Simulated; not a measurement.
**Geometry relaxation of Al$_{9}$C (part 1 of 2)**

- system: Al$_{9}$C (slab, 10 atoms in the cell)
- method: DFT PBE, scalar-relativistic, plane waves, PAW, PAW set soft_1, no spin polarisation

The structure derives from a Materials Project entry. The input holds or restrains some coordinates. Forces given for the steps count only the free coordinates. Figures and captions count atoms from 1; the log counts them from 0 in places.

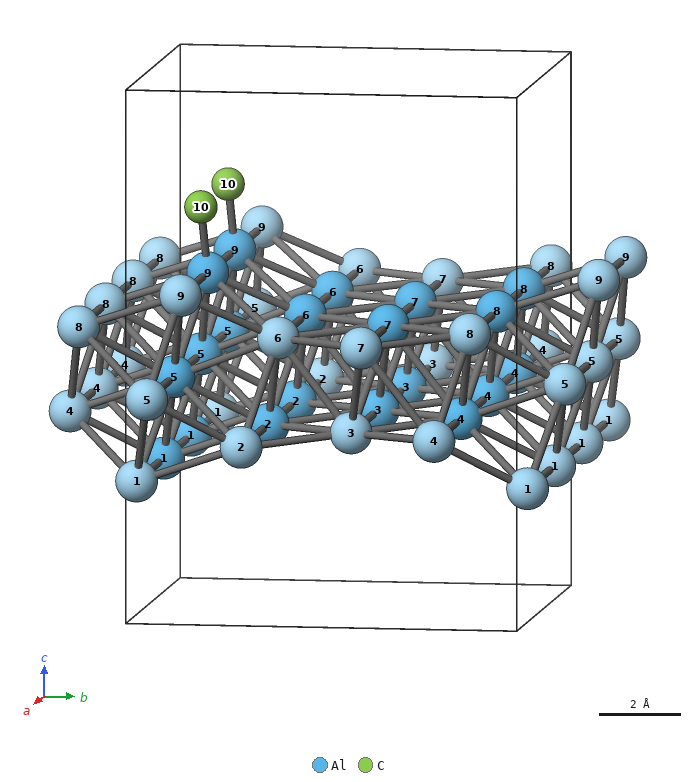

Figure 1. The structure as given in the input (ball-and-stick view of the 2 × 1 repeat of the cell, with the vacuum cut short, seen slightly off an axis; neighbours outside the cell are drawn fainter; atoms are numbered from 1 in the order of the input). An atom can appear more than once, as a periodic image.

**The input**
```yaml
crystal:
  lattice:
    - [2.8535431553, 0.0, 0.0]
    - [-1.4267715776, 9.701484238, 0.0]
    - [0.0, 0.0, 20.2903703519]
  atoms:
    - { symbol: Al, position: [0.5324432082, 0.0648864163, 0.1971378506] }
    - { symbol: Al, position: [0.6709612116, 0.3419224231, 0.2462112388] }
    - { symbol: Al, position: [0.2986648122, 0.5973296244, 0.2560259164] }
    - { symbol: Al, position: [0.9263684129, 0.8527368258, 0.265840594] }
    - { symbol: Al, position: [0.0639544186, 0.1277109169, 0.3154271774] }
    - { symbol: Al, position: [0.1995835202, 0.4042231294, 0.3707799915] }
    - { symbol: Al, position: [0.8288001075, 0.6596656514, 0.3785021758] }
    - { symbol: Al, position: [0.4526153831, 0.9110819252, 0.3874246337] }
    - { symbol: Al, position: [0.5924854486, 0.1814072004, 0.4332286794] }
    - { symbol: C, position: [0.8424854486, 0.1814072004, 0.5231217462] }
basis:
  ecutwfc: 420
kpoints:
  mp_grid: { grid: [9, 3, 1] }
hamiltonian:
  xc: pbe
  pseudopotentials: { kind: paw, paw: { folder: soft_1 } }
scf:
  occupations: { method: gaussian, width: 0.1 }
output:
  forces: true
  eigenvalues: true
relax:
  adjacent_minimum: "off"
  f_tol: 0.025
  max_steps: 16
  constraints: [{ sites: [0, 1, 2, 3, 4, 5, 6, 7, 8] }, { sites: [9], fix: xy }]
efield:
  axis: 3
  dipole_correction: true
  ramp_width: 0.04
```

Launched with:
```bash
dft run input.yaml --threads 1 --pin off --max-ram 3072MiB --backend cpu --events-out ev --progress --plain --runs-dir out
```

**Output**
```
Engine: dft, aarch64-unknown-linux-gnu
Pseudopotentials: kind: paw
Pseudopotential: Al, paw, valence charge 3, recommended cutoff 420 eV (normal), [file]
Pseudopotential: C, paw, valence charge 4, recommended cutoff 420 eV (normal), [file]
Functional definition: PBE
  parameter kappa = 0.804
  parameter beta = 0.06672455060314922
  exchange = pbe_x(kappa = kappa, mu = beta*pi^2/3)
  correlation = pbe_c(beta = beta)
Crystal: 10 atoms, lattice volume = 561.711 Å³
Basis set: ecut = 420 eV, 10991 PW (Γ), exchange–correlation on 40×144×288 points (8 copies of the dense FFT grid, shifted against one another)
Bands: 26, of which v1, the nominal top of the filled ones, is band 16 counted from 1 (15 counted from 0)
Symmetry: 1 space group operations
Space group: P1 (ITA 1), of the structure as read, at distance tolerance 8.3e-5 Å
k-points: 14 of 27 (time reversal used)
Non-local potential: Al, projectors of the file, l = 0: 2, l = 1: 2, l = 2: 1
Non-local potential: C, projectors of the file, l = 0: 2, l = 1: 2, l = 2: 1
PAW form: soft (Blöchl's): semilocal exchange-correlation on the pseudo side does not see the compensation charge
PAW one-centre angular grid: Al, 110 points (default); XC on 64 Gauss nodes
PAW one-centre angular grid: C, 110 points (default); XC on 64 Gauss nodes
Initial density: superposition of atomic densities (neutral atoms: chi_scale 0, normalization atom)
Initial wavefunctions: pseudopotential atomic-orbital guess
Functional: x = pbe(κ = 0.804, μ = 0.2195149727645171), c = pbe(β = 0.06672455060314922)
SCF iter   1: F=—  HF=-5082.410195 eV  |F-HF|=—  |Δ(HF+E_count)|=         —  Δρ=3.02e-2  dr2=2.87e1  ethr=3.10e-3  p=0.000 e·Å  D=8.42e-10 V/Å  ΔV_dip=-0.00 eV  dr2_dipole=9.44e0  V_vac-E_F(+/−)=6.54/6.54 eV  ⟨swp⟩=9.7  Hψ=2496  notcnv=0
efield: sawtooth ramp at fractional position 0.8401 (placed from the atoms, in the widest stretch of the axis that holds none; the zero of the levels goes with the place), width 0.0400; the density the first Hamiltonian is built on has a dipole p = 0.000 e·Å; the dipole correction subtracts the counter field D = 8.42e-10 V/Å, which shifts the + side's vacuum level by -0.00 eV against the − side's; the planar-averaged density in the ramp window peaks in size at 5.7e-8 e/Å³
preconditioner: auto → LDOS  [metal: Δε(μ)=0.019 eV  Ē_g=6.226 eV  σ=0.100 eV  W_gap=0.11  n_scr=46 (ndim 8)  ℏωp=8.7 eV  f_vac=0.528  D(μ)=3.10/eV (n_scr^D=16)  β→1.0]
SCF iter   2: F=—  HF=-5083.125037 eV  |F-HF|=—  |Δ(HF+E_count)|=   7.15e-1  Δρ=3.57e-2  dr2=5.73e1  ethr=3.10e-3  p=-0.573 e·Å  D=-1.85e-1 V/Å  ΔV_dip=3.75 eV  dr2_dipole=2.03e1  V_vac-E_F(+/−)=6.90/3.16 eV  ⟨swp⟩=4.9  Hψ=1093  notcnv=0  defer=45
SCF iter   3: F=—  HF=-5080.329632 eV  |F-HF|=—  |Δ(HF+E_count)|=    2.80e0  Δρ=6.51e-3  dr2=3.09e-1  ethr=3.10e-3  p=-0.199 e·Å  D=-6.40e-2 V/Å  ΔV_dip=1.30 eV  dr2_dipole=3.71e-6  V_vac-E_F(+/−)=5.86/4.56 eV  ⟨swp⟩=3.6  Hψ=915  notcnv=0  defer=47
SCF iter   4: F=—  HF=-5080.294190 eV  |F-HF|=—  |Δ(HF+E_count)|=   3.54e-2  Δρ=2.48e-3  dr2=1.11e-1  ethr=9.96e-4  p=-0.261 e·Å  D=-8.42e-2 V/Å  ΔV_dip=1.71 eV  dr2_dipole=1.96e-2  V_vac-E_F(+/−)=5.96/4.25 eV  ⟨swp⟩=2.2  Hψ=559  notcnv=0  defer=47
SCF iter   5: F=—  HF=-5080.290286 eV  |F-HF|=—  |Δ(HF+E_count)|=   3.90e-3  Δρ=6.30e-4  dr2=1.08e-2  ethr=3.58e-4  p=-0.270 e·Å  D=-8.70e-2 V/Å  ΔV_dip=1.77 eV  dr2_dipole=3.59e-3  V_vac-E_F(+/−)=5.95/4.19 eV  ⟨swp⟩=1.1  Hψ=325  notcnv=0  defer=47
SCF iter   6: F=—  HF=-5080.291304 eV  |F-HF|=—  |Δ(HF+E_count)|=   1.02e-3  Δρ=4.69e-4  dr2=2.50e-3  ethr=3.48e-5  p=-0.279 e·Å  D=-8.99e-2 V/Å  ΔV_dip=1.82 eV  dr2_dipole=1.36e-4  V_vac-E_F(+/−)=5.99/4.17 eV  ⟨swp⟩=2.3  Hψ=531  notcnv=0  defer=47
SCF iter   7: F=—  HF=-5080.291306 eV  |F-HF|=—  |Δ(HF+E_count)|=   1.87e-6  Δρ=2.88e-4  dr2=1.11e-3  ethr=8.05e-6  p=-0.282 e·Å  D=-9.09e-2 V/Å  ΔV_dip=1.84 eV  dr2_dipole=1.21e-4  V_vac-E_F(+/−)=6.00/4.16 eV  ⟨swp⟩=1.3  Hψ=357  notcnv=0  defer=47
SCF iter   8: F=—  HF=-5080.291277 eV  |F-HF|=—  |Δ(HF+E_count)|=   2.85e-5  Δρ=1.01e-4  dr2=1.31e-4  ethr=3.57e-6  p=-0.284 e·Å  D=-9.16e-2 V/Å  ΔV_dip=1.86 eV  dr2_dipole=1.59e-5  V_vac-E_F(+/−)=6.01/4.15 eV  ⟨swp⟩=1.1  Hψ=334  notcnv=0  defer=47
SCF iter   9: F=-5080.291282 eV  HF=-5080.291282 eV  |F-HF|=1.04e-7  |Δ(HF+E_count)|=   4.57e-6  Δρ=1.61e-5  dr2=1.92e-6  ethr=5.04e-8  p=-0.285 e·Å  D=-9.18e-2 V/Å  ΔV_dip=1.86 eV  dr2_dipole=1.09e-7  V_vac-E_F(+/−)=6.02/4.15 eV  ⟨swp⟩=19.2  Hψ=2771  notcnv=0
SCF 1 converged in 9 iterations: F = -5080.291282 eV  dr2 = 1.92e-6
  greatest PAW one-centre occupation: 0.747 electrons in one spin orbital (limit 2), on the C atom at site 9 (counted from 0), in its partial waves of l = 0
relax step   1: F+E_penalty+E_count = -5080.29128197 eV  Δ(F+E_penalty+E_count) = +0.000e0 eV  max|allowed force component| = 3.556e-1 eV/Å  Δτ_max = 0.0000 Å  (9 SCF iters, dr2 threshold 1.56e-5 eV, accepted)
Initial density: handed on by an earlier stage of this run
Initial wavefunctions: those handed on with the density
iter 1 solved again at ethr=2.10e-4 eV; its pass at ethr=3.10e-3 eV (dr2=6.52e-2 eV) is discarded
SCF iter   1: F=—  HF=-5080.297962 eV  |F-HF|=—  |Δ(HF+E_count)|=         —  Δρ=1.34e-3  dr2=6.51e-2  ethr=2.10e-4  p=-0.285 e·Å  D=-9.18e-2 V/Å  ΔV_dip=1.86 eV  dr2_dipole=1.63e-2  V_vac-E_F(+/−)=6.04/4.18 eV  ⟨swp⟩=1.0  Hψ=1064  notcnv=0  defer=1
efield: sawtooth ramp at fractional position 0.8401 (handed on by an earlier solve), width 0.0400; the density the first Hamiltonian is built on has a dipole p = -0.285 e·Å; the dipole correction subtracts the counter field D = -9.18e-2 V/Å, which shifts the + side's vacuum level by +1.86 eV against the − side's; the planar-averaged density in the ramp window peaks in size at 5.1e-7 e/Å³
preconditioner: auto → LDOS  [metal: Δε(μ)=0.025 eV  Ē_g=5.975 eV  σ=0.100 eV  W_gap=0.14  n_scr=46 (ndim 8)  ℏωp=8.7 eV  f_vac=0.554  D(μ)=5.57/eV (n_scr^D=28)  β→1.0]
SCF iter   2: F=—  HF=-5080.295817 eV  |F-HF|=—  |Δ(HF+E_count)|=   2.14e-3  Δρ=4.55e-4  dr2=3.51e-3  ethr=2.10e-4  p=-0.289 e·Å  D=-9.31e-2 V/Å  ΔV_dip=1.89 eV  dr2_dipole=9.78e-4  V_vac-E_F(+/−)=6.04/4.15 eV  ⟨swp⟩=1.0  Hψ=318  notcnv=0  defer=1
SCF iter   3: F=—  HF=-5080.295956 eV  |F-HF|=—  |Δ(HF+E_count)|=   1.38e-4  Δρ=1.92e-4  dr2=9.00e-4  ethr=1.13e-5  p=-0.286 e·Å  D=-9.23e-2 V/Å  ΔV_dip=1.87 eV  dr2_dipole=2.01e-4  V_vac-E_F(+/−)=6.03/4.16 eV  ⟨swp⟩=1.2  Hψ=321  notcnv=0  defer=1
SCF iter   4: F=—  HF=-5080.295922 eV  |F-HF|=—  |Δ(HF+E_count)|=   3.34e-5  Δρ=5.56e-5  dr2=7.02e-5  ethr=2.90e-6  p=-0.286 e·Å  D=-9.22e-2 V/Å  ΔV_dip=1.87 eV  dr2_dipole=1.12e-5  V_vac-E_F(+/−)=6.03/4.16 eV  ⟨swp⟩=2.4  Hψ=467  notcnv=0  defer=1
SCF iter   5: F=-5080.295918 eV  HF=-5080.295919 eV  |F-HF|=1.49e-6  |Δ(HF+E_count)|=   3.16e-6  Δρ=1.71e-5  dr2=3.51e-6  ethr=2.55e-8  p=-0.286 e·Å  D=-9.21e-2 V/Å  ΔV_dip=1.87 eV  dr2_dipole=2.62e-7  V_vac-E_F(+/−)=6.03/4.16 eV  ⟨swp⟩=12.6  Hψ=2125  notcnv=0
SCF 2 converged in 5 iterations: F = -5080.295918 eV  dr2 = 3.51e-6
  greatest PAW one-centre occupation: 0.746 electrons in one spin orbital (limit 2), on the C atom at site 9 (counted from 0), in its partial waves of l = 0
relax step   2: F+E_penalty+E_count = -5080.29591757 eV  Δ(F+E_penalty+E_count) = -4.636e-3 eV  max|allowed force component| = 2.002e-1 eV/Å  Δτ_max = 0.0167 Å  (5 SCF iters, dr2 threshold 7.90e-6 eV, accepted)
iter 1 solved again at ethr=3.44e-4 eV; its pass at ethr=3.10e-3 eV (dr2=1.07e-1 eV) is discarded
SCF iter   1: F=—  HF=-5080.301282 eV  |F-HF|=—  |Δ(HF+E_count)|=         —  Δρ=1.71e-3  dr2=1.07e-1  ethr=3.44e-4  p=-0.286 e·Å  D=-9.21e-2 V/Å  ΔV_dip=1.87 eV  dr2_dipole=2.63e-2  V_vac-E_F(+/−)=6.06/4.19 eV  ⟨swp⟩=1.0  Hψ=1064  notcnv=0  defer=6
efield: sawtooth ramp at fractional position 0.8401 (handed on by an earlier solve), width 0.0400; the density the first Hamiltonian is built on has a dipole p = -0.286 e·Å; the dipole correction subtracts the counter field D = -9.21e-2 V/Å, which shifts the + side's vacuum level by +1.87 eV against the − side's; the planar-averaged density in the ramp window peaks in size at 5.0e-7 e/Å³
preconditioner: auto → LDOS  [metal: Δε(μ)=0.031 eV  Ē_g=5.980 eV  σ=0.100 eV  W_gap=0.17  n_scr=46 (ndim 8)  ℏωp=8.7 eV  f_vac=0.555  D(μ)=5.60/eV (n_scr^D=28)  β→1.0]
SCF iter   2: F=—  HF=-5080.297792 eV  |F-HF|=—  |Δ(HF+E_count)|=   3.49e-3  Δρ=5.94e-4  dr2=5.93e-3  ethr=3.44e-4  p=-0.291 e·Å  D=-9.37e-2 V/Å  ΔV_dip=1.90 eV  dr2_dipole=1.61e-3  V_vac-E_F(+/−)=6.06/4.16 eV  ⟨swp⟩=1.0  Hψ=318  notcnv=0  defer=6
SCF iter   3: F=—  HF=-5080.297868 eV  |F-HF|=—  |Δ(HF+E_count)|=   7.64e-5  Δρ=2.46e-4  dr2=1.47e-3  ethr=1.91e-5  p=-0.288 e·Å  D=-9.27e-2 V/Å  ΔV_dip=1.88 eV  dr2_dipole=3.12e-4  V_vac-E_F(+/−)=6.05/4.17 eV  ⟨swp⟩=1.2  Hψ=323  notcnv=0  defer=6
SCF iter   4: F=—  HF=-5080.297888 eV  |F-HF|=—  |Δ(HF+E_count)|=   1.98e-5  Δρ=7.24e-5  dr2=1.15e-4  ethr=4.73e-6  p=-0.287 e·Å  D=-9.26e-2 V/Å  ΔV_dip=1.88 eV  dr2_dipole=1.80e-5  V_vac-E_F(+/−)=6.04/4.17 eV  ⟨swp⟩=2.5  Hψ=484  notcnv=0  defer=6
SCF iter   5: F=—  HF=-5080.297885 eV  |F-HF|=—  |Δ(HF+E_count)|=   3.53e-6  Δρ=2.46e-5  dr2=6.85e-6  ethr=3.69e-7  p=-0.287 e·Å  D=-9.25e-2 V/Å  ΔV_dip=1.88 eV  dr2_dipole=3.53e-7  V_vac-E_F(+/−)=6.04/4.16 eV  ⟨swp⟩=1.4  Hψ=396  notcnv=0  defer=6
SCF iter   6: F=-5080.297887 eV  HF=-5080.297886 eV  |F-HF|=2.99e-7  |Δ(HF+E_count)|=   1.78e-6  Δρ=4.86e-6  dr2=2.18e-7  ethr=8.08e-9  p=-0.287 e·Å  D=-9.23e-2 V/Å  ΔV_dip=1.87 eV  dr2_dipole=1.42e-8  V_vac-E_F(+/−)=6.04/4.16 eV  ⟨swp⟩=12.6  Hψ=2220  notcnv=0
SCF 3 converged in 6 iterations: F = -5080.297887 eV  dr2 = 2.18e-7
relax step   3: F+E_penalty+E_count = -5080.29788680 eV  Δ(F+E_penalty+E_count) = -1.969e-3 eV  max|allowed force component| = 1.333e-2 eV/Å  Δτ_max = 0.0209 Å  (6 SCF iters, dr2 threshold 2.50e-6 eV, accepted)
iter 1 solved again at ethr=7.28e-10 eV; its pass at ethr=3.10e-3 eV (dr2=2.26e-7 eV) is discarded
SCF iter   1: F=—  HF=-5080.297828 eV  |F-HF|=—  |Δ(HF+E_count)|=         —  Δρ=5.05e-6  dr2=2.28e-7  ethr=7.28e-10  p=-0.287 e·Å  D=-9.23e-2 V/Å  ΔV_dip=1.87 eV  dr2_dipole=6.72e-9  V_vac-E_F(+/−)=6.04/4.16 eV  ⟨swp⟩=1.0  Hψ=1064  notcnv=0
efield: sawtooth ramp at fractional position 0.8401 (handed on by an earlier solve), width 0.0400; the density the first Hamiltonian is built on has a dipole p = -0.287 e·Å; the dipole correction subtracts the counter field D = -9.23e-2 V/Å, which shifts the + side's vacuum level by +1.87 eV against the − side's; the planar-averaged density in the ramp window peaks in size at 5.3e-7 e/Å³
preconditioner: auto → LDOS  [metal: Δε(μ)=0.006 eV  Ē_g=5.978 eV  σ=0.100 eV  W_gap=0.04  n_scr=46 (ndim 8)  ℏωp=8.7 eV  f_vac=0.555  D(μ)=5.54/eV (n_scr^D=28)  β→1.0]
SCF iter   2: F=-5080.297887 eV  HF=-5080.297887 eV  |F-HF|=8.53e-8  |Δ(HF+E_count)|=   5.92e-5  Δρ=3.23e-6  dr2=9.94e-8  ethr=3.23e-10  p=-0.287 e·Å  D=-9.24e-2 V/Å  ΔV_dip=1.87 eV  dr2_dipole=1.25e-10  V_vac-E_F(+/−)=6.04/4.16 eV  ⟨swp⟩=5.4  Hψ=1691  notcnv=0
SCF 4 converged in 2 iterations: F = -5080.297887 eV  dr2 = 9.94e-8
relax step   4: F+E_penalty+E_count = -5080.29788686 eV  Δ(F+E_penalty+E_count) = -6.587e-8 eV  max|allowed force component| = 1.304e-2 eV/Å  Δτ_max = 0.0000 Å  (2 SCF iters, accepted)
```

Cost: the PBE relaxation behind this (10 atoms in its input) took 2.5 min of wall time on one thread of Arm Neoverse N1, with a peak memory of 0.61 GiB. The host was shared with other jobs. The program was a development build.
